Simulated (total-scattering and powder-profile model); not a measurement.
# Thermal motion in the pair distribution function of HgI₂

HgI₂ in the tetragonal space group I4₁/amd, with a = 8.776 Å and c = 24.732 Å. G(r) was computed for X-rays from the same positions with three strengths of thermal motion, and cut at Q = 20 Å⁻¹.

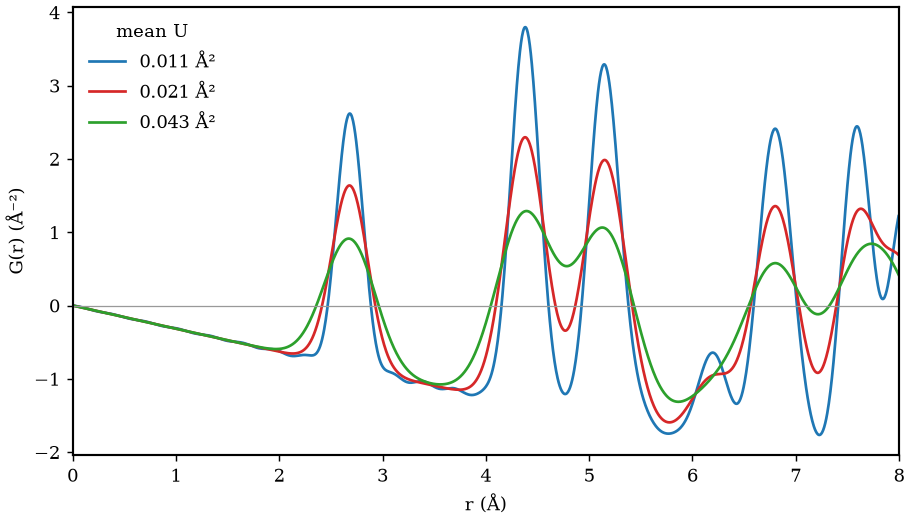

The highest peak shown, at 4.38 Å, sinks from 3.8 to 1.3 Å⁻² as the mean square displacement of the atoms (along one direction) goes from 0.011 to 0.043 Å². A pair's distance spreads by the displacements of both atoms, so its peak has the variance Uᵢ + Uⱼ; the number of pairs, and with it the area, stays. The model lets near neighbours move partly together, which keeps the first peaks sharper than the far ones.
